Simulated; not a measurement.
**Single-point calculation of Cu6Sn5 (part 1 of 2)**

Cu6Sn5 (C2/c, 22 atoms in the cell), computed with DFT PBEsol, scalar-relativistic, plane waves, PAW, no spin polarisation.

The structure derives from an entry of the Crystallography Open Database. It belongs to a series of runs on one base structure; here: the database's cell and atoms. Figures and captions count atoms from 1; the log counts them from 0 in places.

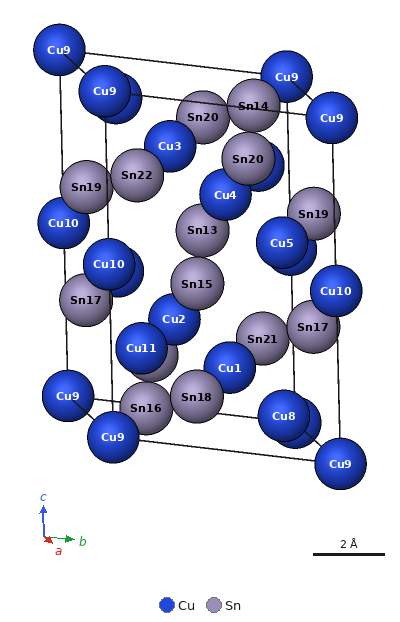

**Figure 1.** The input geometry (spheres-only view of the cell of the calculation, seen slightly off an axis; atoms are numbered from 1 in the order of the input). An atom can appear more than once, as a periodic image.

Key numbers

| quantity | value |
| --- | --- |
| outcome | converged |
| space group (tolerance 0.01 Å) | C2/c (15) |
| electrons treated | 368 |
| free energy | −138562.4740 eV |
| Fermi energy | 13.783 eV |
| gap on the k-point mesh | none (metallic) |
| pressure | 0.57 GPa |
| largest force (length of the vector) | 2.018 eV/Å |
| hardware | 4 threads of Intel Xeon @ 2.50GHz (Skylake/Cascade Lake), 192 GiB of memory available, shared host |
| wall time | 2.4 min (CPU time 9.3 min) |
| peak memory | 3.7 GiB |

Input
```yaml
crystal:
  lattice:
    - [5.518, -3.644, 0.0]
    - [5.518, 3.644, 0.0]
    - [-1.5072309518, 0.0, 9.7248925885]
  atoms:
    - { symbol: Cu, position: [0.6, 0.6, 0.2] }
    - { symbol: Cu, position: [0.4, 0.4, 0.3] }
    - { symbol: Cu, position: [0.4, 0.4, 0.8] }
    - { symbol: Cu, position: [0.6, 0.6, 0.7] }
    - { symbol: Cu, position: [0.7931, 0.8069, 0.6] }
    - { symbol: Cu, position: [0.1931, 0.2069, 0.9] }
    - { symbol: Cu, position: [0.2069, 0.1931, 0.4] }
    - { symbol: Cu, position: [0.8069, 0.7931, 0.1] }
    - { symbol: Cu, position: [0.0, 0.0, 0.0] }
    - { symbol: Cu, position: [0.0, 0.0, 0.5] }
    - { symbol: Cu, position: [0.8333, 0.1667, 0.25] }
    - { symbol: Cu, position: [0.1667, 0.8333, 0.75] }
    - { symbol: Sn, position: [0.2333, 0.5667, 0.55] }
    - { symbol: Sn, position: [0.4333, 0.7667, 0.95] }
    - { symbol: Sn, position: [0.7667, 0.4333, 0.45] }
    - { symbol: Sn, position: [0.5667, 0.2333, 0.05] }
    - { symbol: Sn, position: [0.6333, 0.9667, 0.35] }
    - { symbol: Sn, position: [0.0333, 0.3667, 0.15] }
    - { symbol: Sn, position: [0.3667, 0.0333, 0.65] }
    - { symbol: Sn, position: [0.9667, 0.6333, 0.85] }
    - { symbol: Sn, position: [0.1667, 0.8333, 0.25] }
    - { symbol: Sn, position: [0.8333, 0.1667, 0.75] }
basis:
  ecutwfc: 420
kpoints:
  mp_grid: { grid: [6, 6, 4] }
hamiltonian:
  xc: pbesol
scf:
  occupations: { method: gaussian, width: 0.1 }
output:
  forces: true
  stress: true
  eigenvalues: true
  populations: true
```

Command:
```bash
dft run input.yaml --threads 4 --pin off --max-ram 10240MiB --backend cpu --events-out ev --progress --plain --runs-dir out
```

Log
```
Engine: dft, x86_64-unknown-linux-gnu
Pseudopotentials: kind: paw
Pseudopotential: Cu, paw, valence charge 19, recommended cutoff 420 eV (normal), Cu.paw
Pseudopotential: Sn, paw, valence charge 14, recommended cutoff 420 eV (normal), Sn.paw
Functional definition: PBEsol
  exchange = pbesol_x
  correlation = pbesol_c
Crystal: 22 atoms, lattice volume = 391.088 Å³
Basis set: ecut = 420 eV, 7637 PW (Γ), exchange–correlation on 90×90×144 points (8 copies of the dense FFT grid, shifted against one another)
Bands: 221, of which v1, the nominal top of the filled ones, is band 184 counted from 1 (183 counted from 0)
Symmetry: 4 space group operations
Space group: C2/c (ITA 15), of the structure as read, at distance tolerance 7.3e-5 Å
k-points: 47 of 144
Non-local potential: Cu, projectors of the file, l = 0: 3, l = 1: 2, l = 2: 3, l = 3: 1
Non-local potential: Sn, projectors of the file, l = 0: 2, l = 1: 2, l = 2: 2, l = 3: 2
PAW form: soft (Blöchl's): semilocal exchange-correlation on the pseudo side does not see the compensation charge
PAW frozen core: Cu, regenerated for the run's functional, and the local potential with it (the file was generated under x = pbe(κ = 0.804, μ = 0.2195149727645171), c = pbe(β = 0.06672455060314922))
PAW frozen core: Sn, regenerated for the run's functional, and the local potential with it (the file was generated under x = pbe(κ = 0.804, μ = 0.2195149727645171), c = pbe(β = 0.06672455060314922))
PAW one-centre angular grid: Cu, 590 points (default); XC on 64 Gauss nodes
PAW one-centre angular grid: Sn, 590 points (default); XC on 64 Gauss nodes
Initial density: superposition of atomic densities (neutral atoms: chi_scale 0, normalization atom), corrected by the library's trained network
Initial wavefunctions: pseudopotential atomic-orbital guess
Functional: x = pbesol(κ = 0.804, μ = 0.12345679012345678), c = pbesol(β = 0.046)
SCF iter   1: F=—  HF=-138562.544570 eV  |F-HF|=—  |Δ(HF+E_count)|=         —  Δρ=1.17e-2  dr2=3.25e-1  ethr=1.77e-3  ⟨swp⟩=5.0  Hψ=37206  notcnv=0  defer=640
preconditioner: auto → LDOS  [metal: Δε(μ)=0.011 eV  Ē_g=14.689 eV  σ=0.100 eV  W_gap=0.06  n_scr=122 (ndim 8)  ℏωp=31.0 eV  f_vac=0.017  D(μ)=7.83/eV (n_scr^D=40)  β→1.0]
SCF iter   2: F=—  HF=-138562.789046 eV  |F-HF|=—  |Δ(HF+E_count)|=   2.44e-1  Δρ=2.39e-2  dr2=1.24e0  ethr=8.82e-5  ⟨swp⟩=2.0  Hψ=21022  notcnv=0  defer=1350
SCF iter   3: F=—  HF=-138562.482037 eV  |F-HF|=—  |Δ(HF+E_count)|=   3.07e-1  Δρ=3.79e-3  dr2=3.40e-2  ethr=8.82e-5  ⟨swp⟩=2.0  Hψ=18074  notcnv=0  defer=1350
SCF iter   4: F=—  HF=-138562.474798 eV  |F-HF|=—  |Δ(HF+E_count)|=   7.24e-3  Δρ=1.20e-3  dr2=3.40e-3  ethr=9.23e-6  ⟨swp⟩=2.0  Hψ=15265  notcnv=0  defer=1252
SCF iter   5: F=—  HF=-138562.474078 eV  |F-HF|=—  |Δ(HF+E_count)|=   7.20e-4  Δρ=2.72e-4  dr2=1.65e-4  ethr=9.23e-7  ⟨swp⟩=2.0  Hψ=17682  notcnv=0  defer=1252
SCF iter   6: F=—  HF=-138562.474052 eV  |F-HF|=—  |Δ(HF+E_count)|=   2.59e-5  Δρ=6.93e-5  dr2=9.29e-6  ethr=4.49e-8  ⟨swp⟩=2.0  Hψ=17589  notcnv=0  defer=1252
SCF iter   7: F=—  HF=-138562.474015 eV  |F-HF|=—  |Δ(HF+E_count)|=   3.71e-5  Δρ=4.85e-5  dr2=5.24e-6  ethr=2.53e-9  ⟨swp⟩=2.0  Hψ=17694  notcnv=0  defer=1252
SCF iter   8: F=—  HF=-138562.474014 eV  |F-HF|=—  |Δ(HF+E_count)|=   8.25e-7  Δρ=5.92e-6  dr2=1.10e-7  ethr=1.42e-9  ⟨swp⟩=2.0  Hψ=12641  notcnv=0  defer=1252
SCF iter   9: F=-138562.474014 eV  HF=-138562.474014 eV  |F-HF|=1.86e-8  |Δ(HF+E_count)|=   5.65e-9  Δρ=2.64e-6  dr2=2.26e-8  ethr=2.72e-11  ⟨swp⟩=11.1  Hψ=49600  notcnv=0
SCF 1 converged in 9 iterations: F = -138562.474014 eV  dr2 = 2.26e-8
  greatest PAW one-centre occupation: 1.000 electrons in one spin orbital (limit 2), on the Cu atom at site 3 (counted from 0), in its partial waves of l = 0
```

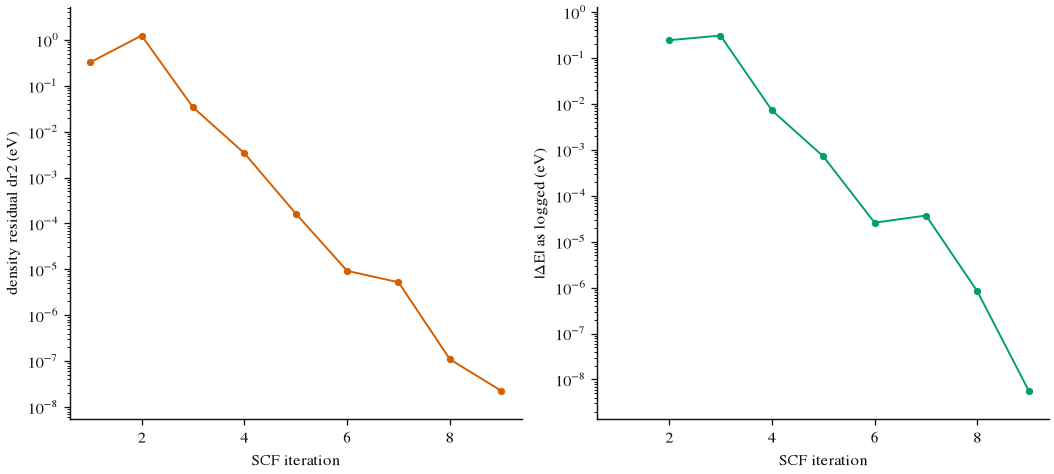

**Figure 2.** Convergence of the self-consistent field: density residual dr2 and size of the energy change against the SCF iteration. The residual comes down, with one marked jump up, by a factor of about 4, at step 2.

```
SCF converged after 9 iterations
Free energy (F): -138562.474014 eV
Harris-Foulkes:  -138562.474014 eV  (|F-HF|=1.86e-8)
Internal energy: -138562.434862 eV  (E = F + TS)
E sigma→0 (E₀):  -138562.454438 eV
Entropy (-TS):   -0.039152 eV (-1.780 meV/atom)
Fermi energy:    13.783474 eV
--- Per-component energies (eV) ---
  E_band       = -5561.532512
  E_kinetic    = 5489.026189
  E_local      = -68651.364295  (includes V_loc(G=0)·N_el)
  E_nonlocal   = 4413.268961
  E_hartree    = 32268.624974
  E_xc         = -4863.639582
  E_vxc        = -2359.195285  (∫ρ·V_xc dr)
  E_paw        = -60195.932048  (= ΣΔE_a)
  E_vpaw       = -8990.513728  (= ΣTr[D̂ρ^β])
  E_aug_tail   = 0.003098  (compensation charges beyond the density's cutoff)
  E_ewald      = -47027.744984
  E_core_change = 5.322824  (= ΣΔE_core)
  E_smearing   = -0.039152  (= −TS)
  E_closure    = -0.000000  (closes the sum)
  Σ components = -138562.474014   (vs F -138562.474014, Δ=0.00e0)
--- Forces (eV/Å), atoms counted from 1 ---
  atom   1  Cu     0.05753599     0.14749749    -0.03885314
  atom   2  Cu    -0.05753599     0.14749749     0.03885314
  atom   3  Cu    -0.05753599    -0.14749749     0.03885314
  atom   4  Cu     0.05753599    -0.14749749    -0.03885314
  atom   5  Cu    -0.08270364    -0.15928058    -0.07268387
  atom   6  Cu     0.08270364    -0.15928058     0.07268387
  atom   7  Cu     0.08270364     0.15928058     0.07268387
  atom   8  Cu    -0.08270364     0.15928058    -0.07268387
  atom   9  Cu     0.00000000     0.00000000     0.00000000
  atom  10  Cu    -0.00000000     0.00000000     0.00000000
  atom  11  Cu     0.00000000     0.02665425     0.00000000
  atom  12  Cu    -0.00000000    -0.02665425    -0.00000000
  atom  13  Sn    -0.71779933    -0.91770084    -1.64796333
  atom  14  Sn     0.71779933    -0.91770084     1.64796333
  atom  15  Sn     0.71779933     0.91770084     1.64796333
  atom  16  Sn    -0.71779933     0.91770084    -1.64796333
  atom  17  Sn    -1.11174937    -0.11402552     0.36596997
  atom  18  Sn     1.11174937    -0.11402552    -0.36596997
  atom  19  Sn     1.11174937     0.11402552    -0.36596997
  atom  20  Sn    -1.11174937     0.11402552     0.36596997
  atom  21  Sn    -0.00000000    -1.99956775     0.00000000
  atom  22  Sn     0.00000000     1.99956775    -0.00000000
  max |Σ_I F_I| component: 4.44e-16 eV/Å
--- Stress (GPa, compression-positive) ---
       -0.298512      -0.000000       0.514709
       -0.000000       0.971661       0.000000
        0.514708       0.000000       1.024181
  P = ⅓ Tr σ = 0.5658 GPa (5.658 kbar)
--- Band table (eV; the first three rows and the last of 47) ---
  k-point 0: bands = ["-99.9103", "-99.9103", "-99.1475", "-99.1475", "-99.0848", "-99.0848", "-99.0848", "-99.0847", "-99.0736", "-99.0736", "-99.0712", "-99.0712", "-57.4477", "-57.4477", "-57.4475", "-57.4475", "-57.4340", "-57.4339", "-56.6982", "-56.6981", "-56.6830", "-56.6830", "-56.6486", "-56.6485", "-56.6270", "-56.6268", "-56.6258", "-56.6257", "-56.6202", "-56.6198", "-56.6155", "-56.6154", "-56.6152", "-56.6151", "-56.6138", "-56.6136", "-56.6071", "-56.6071", "-56.6049", "-56.6049",
      "-56.5988", "-56.5959", "-56.5926", "-56.5871", "-56.5742", "-56.5711", "-56.5553", "-56.5545", "-7.7621", "-7.7587", "-7.7542", "-7.7472", "-7.7469", "-7.7429", "-7.7406", "-7.7387", "-7.7386", "-7.7366", "-7.7318", "-7.7301", "-7.7244", "-7.7188", "-7.7181", "-7.7124", "-7.7112", "-7.7068", "-7.6974", "-7.6964", "-7.6955", "-7.6904", "-7.6877", "-7.6861", "-7.6822", "-7.6810", "-7.6781", "-7.6728", "-7.6725", "-7.6685", "-7.6326", "-7.6316",
      "-7.6311", "-7.6182", "-7.6168", "-7.6087", "-7.6073", "-7.6039", "-7.6012", "-7.5927", "-7.5914", "-7.5873", "-7.5870", "-7.5852", "-7.5813", "-7.5799", "-7.5774", "-7.5759", "-7.5749", "-7.5685", "2.3493", "3.6464", "4.1978", "5.5810", "5.8191", "5.8205", "6.0043", "6.2994", "6.4325", "7.1210", "7.5646", "8.0390", "8.2377", "8.2917", "8.3889", "8.4630", "8.5477", "8.6936", "8.8638", "8.9041", "8.9793", "9.1571",
      "9.1812", "9.2235", "9.2317", "9.3072", "9.4704", "9.5256", "9.5435", "9.5688", "9.5931", "9.6916", "9.7015", "9.7447", "9.8235", "9.8636", "9.8681", "9.8768", "9.9282", "9.9696", "10.0230", "10.0932", "10.0973", "10.1026", "10.1909", "10.2255", "10.2409", "10.3066", "10.3337", "10.3514", "10.3653", "10.4375", "10.4803", "10.4827", "10.4922", "10.4978", "10.5207", "10.5216", "10.5621", "10.5926", "10.5982", "10.6493",
      "10.6544", "10.6931", "10.7013", "10.7500", "10.8300", "10.8622", "10.9111", "10.9331", "10.9437", "10.9821", "10.9845", "11.0209", "11.0909", "11.1526", "11.3632", "11.5443", "11.6249", "11.7601", "12.1943", "12.2748", "12.3309", "13.0185", "13.2601", "13.8542", "13.9743", "14.5727", "14.6707", "14.7927", "14.8070", "15.5680", "15.5975", "16.4859", "16.8892", "17.0503", "17.2005", "17.2171", "17.2291", "17.7544", "18.1107", "18.1184",
      "18.3760", "18.6352", "18.6672", "18.8926", "19.1976", "19.2592", "19.3502", "19.3977", "19.6432", "19.8999", "20.1209", "20.2088", "20.5295", "20.8040", "20.8077", "20.8454", "20.8622", "20.9059", "21.1728", "21.2004", "21.4613"]
```
